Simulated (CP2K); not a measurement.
# PBE0/TZV2P-MOLOPT-PBE0-GTH (core potential) run of HBr (hydrogen bromide)

What is the vertical ionisation energy of HBr (hydrogen bromide) at PBE0/TZV2P-MOLOPT-PBE0-GTH (core potential)? 

The results are computed with CP2K 2026.2.

3 further runs of the same task are left out: 2 that didn't finish, 1 set aside as unsound or not needed.

**Experimental background.**

NIST CCCBDB quotes, for the gas: dipole moment 0.83 D.

The runs below are set against these values where they give the same quantity.

**1. The molecule**

HBr: 2 atoms, total charge 0, spin state singlet. As SMILES, `Br`. The coordinates come from a PBE0-D4/def2-TZVP relaxation.

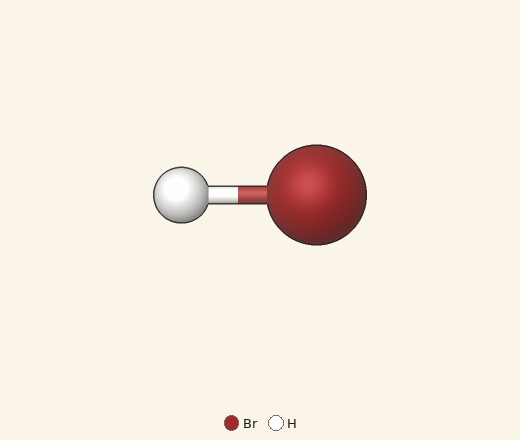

Viewed from a chosen angle; bromine red, hydrogen white.

**2. The energy at PBE0/TZV2P-MOLOPT-PBE0-GTH (core potential)**

File molecule.xyz:

```xyz
2

Br    -0.603220     0.217960    -0.305050
H      0.603220    -0.217960     0.305050
```

File mol.inp:

```
&GLOBAL
  PROJECT_NAME mol
  RUN_TYPE ENERGY
  PRINT_LEVEL MEDIUM
&END GLOBAL

&FORCE_EVAL
  METHOD Quickstep
  &DFT
    BASIS_SET_FILE_NAME BASIS_MOLOPT_UZH
    BASIS_SET_FILE_NAME BASIS_ADMM_UZH
    POTENTIAL_FILE_NAME POTENTIAL_UZH
    # Quickstep
    &QS
      METHOD GPW
      EPS_DEFAULT 1.0E-10
    &END QS
    # real-space grids
    &MGRID
      CUTOFF 400
      REL_CUTOFF 50
      NGRIDS 4
    &END MGRID
    &POISSON
      PERIODIC NONE
      POISSON_SOLVER MULTIPOLE
    &END POISSON
    # self-consistent field
    &SCF
      SCF_GUESS ATOMIC
      EPS_SCF 1.0E-06
      MAX_SCF 40
      &OT
        MINIMIZER DIIS
        PRECONDITIONER FULL_ALL
      &END OT
      &OUTER_SCF
        EPS_SCF 1.0E-06
        MAX_SCF 8
      &END OUTER_SCF
    &END SCF
    &XC
      &XC_FUNCTIONAL
        &PBE
          SCALE_X 0.75
          SCALE_C 1.0
        &END PBE
      &END XC_FUNCTIONAL
      &HF
        FRACTION 0.25
        &SCREENING
          EPS_SCHWARZ 1.0E-09
        &END SCREENING
        &MEMORY
          MAX_MEMORY 1050
        &END MEMORY
      &END HF
    &END XC
    &AUXILIARY_DENSITY_MATRIX_METHOD
      ADMM_TYPE ADMMS
      EXCH_CORRECTION_FUNC PBEX
    &END AUXILIARY_DENSITY_MATRIX_METHOD
    # extra output
    &PRINT
      &MOMENTS
        PERIODIC F
        REFERENCE COM
        MAX_MOMENT 1
      &END MOMENTS
      &MO_CUBES
        NLUMO 5
        NHOMO -1
        WRITE_CUBE F
      &END MO_CUBES
      &HIRSHFELD OFF
      &END HIRSHFELD
    &END PRINT
  &END DFT
  # structure
  &SUBSYS
    # vacuum box
    &CELL
      ABC 8.2 7.4 7.6
      PERIODIC NONE
    &END CELL
    &TOPOLOGY
      COORD_FILE_NAME molecule.xyz
      COORD_FILE_FORMAT XYZ
      &CENTER_COORDINATES
      &END CENTER_COORDINATES
    &END TOPOLOGY
    &KIND Br
      BASIS_SET ORB TZV2P-MOLOPT-PBE0-GTH-q7
      BASIS_SET AUX_FIT admm-tzp-q7
      POTENTIAL GTH-PBE0-q7
    &END KIND
    &KIND H
      BASIS_SET ORB TZV2P-MOLOPT-PBE0-GTH-q1
      BASIS_SET AUX_FIT admm-tzp-q1
      POTENTIAL GTH-PBE0-q1
    &END KIND
  &END SUBSYS
&END FORCE_EVAL
```

Started as:

```bash
$ OMP_NUM_THREADS=1 cp2k.psmp -i mol.inp > mol.out 2>&1
```

Log, shortened:

```text
CP2K| version string:                                       CP2K version 2026.2
[...]
 GLOBAL| Method name                                                        CP2K
[...]
 GLOBAL| Run type                                                         ENERGY
[...]
 DFT| Spin restricted Kohn-Sham (RKS) calculation                            RKS
 DFT| Multiplicity                                                             1
[...]
 DFT| Charge                                                                   0
[...]
 FUNCTIONAL| PBE:
 QS| Method:                                                                 GPW
[...]
 QS| Density cutoff [a.u.]:                                                200.0
[...]
 QS| Relative density cutoff [a.u.]:                                        25.0
[...]
                             - Atoms:                                          2
[...]
                             - Spherical basis functions:                     43
[...]
 Number of electrons:                                                          8
[...]
     1 OT DIIS     0.15E+00    1.2     0.19093855       -13.7800166918 -1.38E+01
[...]
    12 OT DIIS     0.15E+00    1.0     0.00000093       -14.0656124672 -8.86E-11
  *** SCF run converged in    12 steps ***
[...]
  Overlap energy of the core charge distribution:               0.00000099224780
  Self energy of the core charge distribution:                -29.67041569698727
  Core Hamiltonian energy:                                      6.72704892479344
  Hartree energy:                                              11.82112364053074
  Exchange-correlation energy:                                 -2.27004808222999
  Hartree-Fock Exchange energy:                                -0.67332224550892
  Total energy:                                               -14.06561246715421
[...]
                     Mulliken Population Analysis
 #  Atom  Element  Kind  Atomic population                           Net charge
       1     Br       1          7.166877                             -0.166877
       2     H        2          0.833123                              0.166877
 # Total charge                              8.000000                  0.000000
[...]
  Dipole moment [Debye]
    X=  0.7970846E+00 Y= -0.2896440E+00 Z=  0.4046566E+00  Total=      0.9396725
[...]
 WARNING : did not converge in ot_eigensolver
 number of iterations          299  exceeded maximum
 current gradient / target gradient   1.5262995082007417E-004  /    1.0000000000000001E-005
[...]
 HOMO - LUMO gap [eV] :    8.782700
 ENERGY| Total FORCE_EVAL ( QS ) energy [hartree]            -14.065612467154207
[...]
```

Wall time 14 s (1 thread of Arm Neoverse V1, shared host); peak memory 0.5 GiB.

**3. The doublet cation at the same level**

File run.inp:

```
&GLOBAL
   PROJECT run
   RUN_TYPE ENERGY
   PRINT_LEVEL MEDIUM
&END GLOBAL
&FORCE_EVAL
   METHOD QS
   &DFT
      BASIS_SET_FILE_NAME BASIS_MOLOPT_UZH
      BASIS_SET_FILE_NAME BASIS_ADMM_UZH
      POTENTIAL_FILE_NAME POTENTIAL_UZH
      CHARGE 1
      MULTIPLICITY 2
      UNRESTRICTED_KOHN_SHAM T
      # Quickstep
      &QS
         METHOD GPW
         EPS_DEFAULT 1.0E-10
      &END QS
      &MGRID
         CUTOFF 400
         REL_CUTOFF 50
         NGRIDS 4
      &END MGRID
      # isolated system
      &POISSON
         PERIODIC NONE
         POISSON_SOLVER MULTIPOLE
      &END POISSON
      # self-consistent field
      &SCF
         SCF_GUESS ATOMIC
         EPS_SCF 1.0E-06
         MAX_SCF 40
         &OT ON
            MINIMIZER DIIS
            PRECONDITIONER FULL_SINGLE_INVERSE
         &END OT
         &OUTER_SCF
            EPS_SCF 1.0E-06
            MAX_SCF 10
         &END OUTER_SCF
      &END SCF
      &XC
         &XC_FUNCTIONAL
            &PBE
               SCALE_X 0.75
               SCALE_C 1.0
            &END PBE
         &END XC_FUNCTIONAL
         &HF
            FRACTION 0.25
            &SCREENING
               EPS_SCHWARZ 1.0E-09
               SCREEN_ON_INITIAL_P F
            &END SCREENING
            &INTERACTION_POTENTIAL
               POTENTIAL_TYPE COULOMB
            &END INTERACTION_POTENTIAL
            &MEMORY
               MAX_MEMORY 1050
            &END MEMORY
         &END HF
      &END XC
      &AUXILIARY_DENSITY_MATRIX_METHOD
         ADMM_TYPE ADMMS
         EXCH_CORRECTION_FUNC PBEX
      &END AUXILIARY_DENSITY_MATRIX_METHOD
      &PRINT
         &MOMENTS
            PERIODIC F
            REFERENCE COM
            MAX_MOMENT 1
         &END MOMENTS
         &MO_CUBES
            NLUMO 3
            NHOMO -1
            WRITE_CUBE F
         &END MO_CUBES
         &HIRSHFELD OFF
         &END HIRSHFELD
      &END PRINT
   &END DFT
   &SUBSYS
      # vacuum box
      &CELL
         ABC [angstrom] 8.2 7.4 7.6
         PERIODIC NONE
      &END CELL
      &COORD
         SCALED T
         Br   0.42643659   0.52945405   0.45986184
         H    0.57356341   0.47054595   0.54013816
      &END COORD
      &KIND Br
         BASIS_SET ORB TZV2P-MOLOPT-PBE0-GTH-q7
         BASIS_SET AUX_FIT admm-tzp-q7
         POTENTIAL GTH-PBE0-q7
      &END KIND
      &KIND H
         BASIS_SET ORB TZV2P-MOLOPT-PBE0-GTH-q1
         BASIS_SET AUX_FIT admm-tzp-q1
         POTENTIAL GTH-PBE0-q1
      &END KIND
   &END SUBSYS
&END FORCE_EVAL
```

Started as:

```bash
$ OMP_NUM_THREADS=1 cp2k.psmp -i run.inp -o run.out
```

Log, shortened:

```text
CP2K| version string:                                       CP2K version 2026.2
[...]
 GLOBAL| Method name                                                        CP2K
[...]
 GLOBAL| Run type                                                         ENERGY
[...]
 DFT| Spin unrestricted (spin-polarized) Kohn-Sham calculation               UKS
 DFT| Multiplicity                                                             2
[...]
 DFT| Charge                                                                   1
[...]
 FUNCTIONAL| PBE:
 QS| Method:                                                                 GPW
[...]
 QS| Density cutoff [a.u.]:                                                200.0
[...]
 QS| Relative density cutoff [a.u.]:                                        25.0
[...]
                             - Atoms:                                          2
[...]
                             - Spherical basis functions:                     43
[...]
 Number of electrons:                                                          4
[...]
     1 OT DIIS     0.80E-01    2.8     0.10574330       -13.3146482668 -1.33E+01
[...]
    40 OT DIIS     0.80E-01    2.6     0.00000054       -13.6370909448 -2.63E-09
  *** SCF run converged in    40 steps ***
[...]
  Overlap energy of the core charge distribution:               0.00000099224914
  Self energy of the core charge distribution:                -29.67041569698727
  Core Hamiltonian energy:                                      6.46638220762260
  Hartree energy:                                              12.21068767017243
  Exchange-correlation energy:                                 -2.03679544996410
  Hartree-Fock Exchange energy:                                -0.60695066790802
  Total energy:                                               -13.63709094481521
[...]
                     Mulliken Population Analysis
 #  Atom  Element  Kind  Atomic population (alpha,beta) Net charge  Spin moment
       1     Br       1         3.638283     2.629131     0.732586     1.009152
       2     H        2         0.361717     0.370869     0.267414    -0.009152
 # Total charge and spin        4.000000     3.000000     1.000000     1.000000
[...]
  Dipole moment [Debye]
    X=  0.1290790E+01 Y= -0.4674628E+00 Z=  0.6536832E+00  Total=      1.5205137
[...]
 HOMO - LUMO gap [eV] :    3.085113
 ENERGY| Total FORCE_EVAL ( QS ) energy [hartree]            -13.637090944815210
[...]
```

Run time: 1.8 min. Hardware: 1 thread of Arm Neoverse V1, shared host; peak memory 0.64 GiB.

**4. Summary of results**

At PBE0/TZV2P-MOLOPT-PBE0-GTH (core potential):

| quantity | value |
| --- | --- |
| singlet HBr: total energy | -14.06561 Eh |
| singlet HBr: dipole moment | 0.94 D |
| singlet HBr: HOMO energy | -8.65 eV |
| singlet HBr: LUMO energy | 0.13 eV |
| singlet HBr: HOMO–LUMO gap | 8.78 eV |
| doublet cation: total energy | -13.63709 Eh |
| doublet cation: HOMO energy (highest over α and β) | -17.64 eV |
| doublet cation: LUMO energy (lowest over α and β) | -14.56 eV |
| doublet cation: ⟨S²⟩ | 0.754 |
| vertical ionisation energy (to the doublet cation) | 11.661 eV |

What this shows: Removing an electron at fixed nuclei costs 11.66 eV (269 kcal/mol). The negative HOMO energy of the first species, 8.65 eV, lies 3.01 eV below that difference. At PBE0/TZV2P-MOLOPT-PBE0-GTH: The measured dipole moment is 0.83 D (NIST CCCBDB); the computed value is 0.11 D (13 %) too high.
